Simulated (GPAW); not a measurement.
# Quasiparticle gap of KCl (Pm-3m) in GPAW, part 2 of 2

Aim: the G0W0 gap of KCl (Pm-3m) on LDA, step by step.

GPAW 26.7.0; LDA and many-body steps on it, plane waves. Known limits of the many-body steps: not at the basis limit; coarse k mesh.

So far. Step 3 (Bands along the symmetry lines): The gap is 4.368 eV, as in the run before at this level. Step 4 (Empty states on the mesh, 4×4×4 mesh, 373 bands): On this mesh the gap is 4.368 eV.

## (5) Screening and self-energy, 4×4×4 mesh, 168 bands, screening to 120 eV

Now the one-shot GW correction: screening in the RPA, then the self-energy of the levels asked for.

This step: G0W0 on LDA, plane waves, PAW.

File run.py:

```python
import json
import numpy as np
from gpaw.mpi import world
from gpaw.response.g0w0 import G0W0

gw = G0W0('full.gpw',
    filename='gw',
    kpts=[0, 7],
    bands=(6, 10),
    ecut=120,
    nbands=168,
    integrate_gamma='WS',
    ppa=True)
gw.calculate()
res = {mode: {k: v for k, v in r.items() if k != 'sigma_eskwn'}
       for mode, r in gw.all_results.items()}

if world.rank == 0:
    with open('result.json', 'w') as f:
        json.dump(res, f, default=lambda x: x.tolist())
```

Started as:

```
$ mpirun -n 4 gpaw python run.py
```

Numbers of over 12 decimals in the logs are rounded to 6 here.

Log:

```text
Using integrator: PointIntegrator
FrequencyGridDescriptor(from 0.000+0.000j to 0.000+27.211j eV, 2 points)
Nonperiodic BCs:  [False False False]
Using integrator: PointIntegrator
FrequencyGridDescriptor(from 0.000+0.000j to 0.000+27.211j eV, 2 points)
Nonperiodic BCs:  [False False False]
  ___  _ _ _
 |   || | | |
 | | || | | |
 |__ ||_____|
 |___|

BZ k-points: Symmetries present (total): 48

  [... matrices ...]
64 k-points: 4 x 4 x 4 Monkhorst-Pack grid + [1/8,1/8,1/8]
10 k-points in the irreducible part of the Brillouin zone
       k-points in crystal coordinates                weights
   0:     0.00000000    0.00000000    0.00000000          1/64
   1:     0.25000000    0.00000000    0.00000000          6/64
   2:     0.25000000    0.25000000    0.00000000         12/64
   3:     0.25000000    0.25000000    0.25000000          8/64
   4:     0.50000000    0.00000000    0.00000000          3/64
   5:     0.50000000    0.25000000    0.00000000         12/64
   6:     0.50000000    0.25000000    0.25000000         12/64
   7:     0.50000000    0.50000000    0.00000000          3/64
   8:     0.50000000    0.50000000    0.25000000          6/64
   9:     0.50000000    0.50000000    0.50000000          1/64

Distributing spins, k-points and bands (1 x 2 x 4) over 4 processes
Number of blocks: 1

Quasi particle states:
k-points (IBZ indices): [0, 7]
Band range: (6, 10)
  [... matrices ...]
Computational parameters:
Plane wave cut-off: 120 eV
Number of bands: 168
Coulomb cutoff: None
Broadening: 0.1 eV

fxc modes: GW
Kernel: RPA
Using Godby-Needs plasmon-pole approximation:
  Fitting energy: i*E0, E0 = 1.000 Hartree
Summing all q:

Calculating screened Coulomb potential
No Coulomb truncation
FrequencyGridDescriptor(from 0.000+0.000j to 0.000+27.211j eV, 2 points)
Removing empty qpoint cache files...

Calculating chi0 body with:
    Ground state adapter containing:
    Number of spins: 1
    Number of kpoints: 64
    Number of irreducible kpoints: 10
    Number of completely occupied states: 8
    Number of partially occupied states: 8
    Occupied states memory: 0.9765625 M / cpu

    Linear response parametrization:
    q_c: [0.0, 0.0, 0.0]
    Number of frequency points: 2
    Planewave cutoff: 120.0
    Number of bands: 168
    Number of planewaves: 171
    Broadening (eta): 1e-06
    comm.size: 4
    kncomm.size: 4
    blockcomm.size: 1

    Memory estimate of potentially large arrays:
        chi0_wGG: 0.892365 M / cpu
Integrating chi0 body.

Symmetries of q_c:
    Direct symmetries (Uq -> q): 48
    Indirect symmetries (TUq -> q): 0
In total 48 allowed symmetries.

  [... matrices ...]
10 groups of equivalent kpoints. 84.375% reduction.

Integral kind: response function
Integrating chi0 head and wings.

Symmetries of q_c:
    Direct symmetries (Uq -> q): 48
    Indirect symmetries (TUq -> q): 0
In total 48 allowed symmetries.

  [... matrices ...]
10 groups of equivalent kpoints. 84.375% reduction.

Integral kind: response function wings

Calculating chi0 body with:
    Ground state adapter containing:
    Number of spins: 1
    Number of kpoints: 64
    Number of irreducible kpoints: 10
    Number of completely occupied states: 8
    Number of partially occupied states: 8
    Occupied states memory: 0.9765625 M / cpu

    Linear response parametrization:
[... the further q-points ...]

Results:
f:      Occupation numbers
eps:     KS-eigenvalues [eV]
vxc:     KS vxc [eV]
exx:     Exact exchange [eV]
sigma:   Self-energies [eV]
dsigma:  Self-energy derivatives
Z:       Renormalization factors
qp:      QP-energies [eV]

k-point 0 (0): (0.000, 0.000, 0.000)                GW
band       f     eps     vxc     exx   sigma  dsigma       Z      qp
                                                                   GW
   6   1.000   0.358 -16.538 -20.711   2.089  -0.240   0.807  -1.323
   7   1.000   0.358 -16.538 -20.711   2.089  -0.240   0.807  -1.323
   8   0.000   4.939  -9.750  -5.182  -3.175  -0.155   0.866   6.144
   9   0.000   6.811  -9.279  -4.074  -3.201  -0.153   0.868   8.548

k-point 1 (7): (0.500, 0.500, 0.000)                GW
band       f     eps     vxc     exx   sigma  dsigma       Z      qp
                                                                   GW
   6   1.000  -0.667 -15.287 -19.790   2.234  -0.240   0.806  -2.496
   7   1.000   0.571 -16.798 -20.921   2.070  -0.240   0.807  -1.086
   8   0.000   6.379  -8.999  -4.063  -3.205  -0.152   0.868   7.882
   9   0.000   7.536 -10.411  -5.004  -3.286  -0.158   0.864   9.369
```

It took 34 s on 4 MPI ranks of Arm Neoverse V1, shared host; peak memory 1.1 GiB; 2.3 min of CPU time.

Numbers from this step:

| Quantity | Value |
| --- | --- |
| G0W0 gap on the points computed | 7.230 eV |
| least direct G0W0 gap on the computed points | 7.468 eV |
| Z at the valence top | 0.8067 |
| Z at the conduction bottom | 0.8656 |
| starting gap on the mesh | 4.368 eV |
| k of the valence top | 0.5, 0.5, 0 |
| k of the conduction bottom | 0, 0, 0 |

The gap on the mesh goes from 4.37 eV to 7.23 eV, a correction of +2.86 eV.

Limits: finite bands, cutoff and mesh; coarse k mesh. v1 is the top filled band, c1 the lowest empty one. The levels before and after the correction (eV, zero at the valence-band top of each column):

|  | conduction bottom | valence top |
| --- | --- | --- |
| Kohn-Sham | 4.37 | 0.00 |
| G0W0 | 7.23 | 0.00 |

|  | level | energy (eV) |
| --- | --- | --- |
| Kohn-Sham | Γ v2-v1 | -0.212 |
| Kohn-Sham | Γ c1 | 4.368 |
| Kohn-Sham | Γ c2 | 6.240 |
| Kohn-Sham | (0.5 0.5 0) v2 | -1.238 |
| Kohn-Sham | (0.5 0.5 0) v1 | 0.000 |
| Kohn-Sham | (0.5 0.5 0) c1 | 5.809 |
| Kohn-Sham | (0.5 0.5 0) c2 | 6.965 |
| G0W0 | Γ v2-v1 | -0.238 |
| G0W0 | Γ c1 | 7.230 |
| G0W0 | Γ c2 | 9.634 |
| G0W0 | (0.5 0.5 0) v2 | -1.411 |
| G0W0 | (0.5 0.5 0) v1 | 0.000 |
| G0W0 | (0.5 0.5 0) c1 | 8.968 |
| G0W0 | (0.5 0.5 0) c2 | 10.454 |

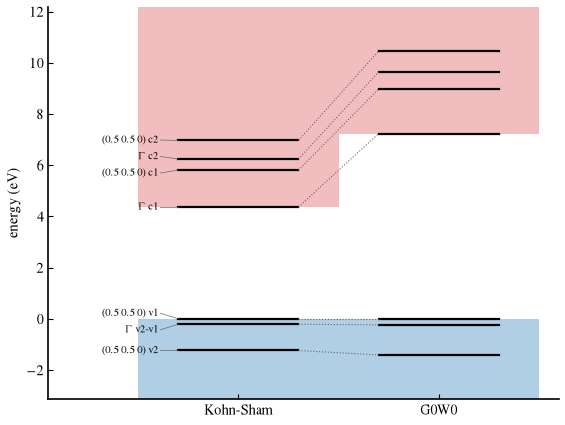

Levels before and after the correction. Shaded: valence and conduction bands.

## (6) Where the time went

Times are wall times on 4 MPI ranks of Arm Neoverse V1, shared host, good to a factor of about two.

| step | time | share | memory (GiB) |
| --- | --- | --- | --- |
| ground state | 4.9 s | 9 % | 0.58 |
| bands along the symmetry lines | 6.5 s | 11 % | 0.62 |
| empty states on the mesh | 11 s | 20 % | 1.1 |
| screening and self-energy | 34 s | 60 % | 1.1 |

## (7) Results

```json
{
  "LDA gap": "4.37 eV, indirect",
  "G0W0 gap on the mesh": "7.23 eV",
  "GW settings": "4×4×4 mesh, 168 bands, screening to 120 eV, Godby-Needs plasmon pole",
  "known limits": "not at the basis limit; coarse k mesh"
}
```

In words: G0W0 moves the gap on the mesh from 4.37 eV to 7.23 eV (+2.86 eV), with Z of 0.81 and 0.87 at the edges. Only 2 of the mesh's irreducible points were corrected, so a valley elsewhere could overtake. The dearest step here is «screening and self-energy». Bands and cutoff are finite, so the gap is not at the basis limit. The miss can reach some tenths of an eV and take either sign; the mesh is an error of its own. These stock PAW sets were not made for GW. In the G0W0 run levels were corrected at 2 k points alone, so a gap called «on the mesh» is the least over those, and an edge elsewhere would be missed. The 4×4×4 mesh is coarse for this cell, which bears on the long-range parts of exchange and screening.

[Paths, hosts, dates, memory and timing lines, banners, echoed tables and standing remarks are left out of the program output.]

[Logs are printed without paths, hosts, clocks, repeated set-up lines and the standing remarks that a program may print on its own settings, such as how far it seeks lower states.]

[Runs of the session that timed out or met a known fault of the program may be left out.]

[Hosts, paths, dates, database ids (printed as entryN), source tags and the programs' standing remarks are cut or masked in the printed files.]
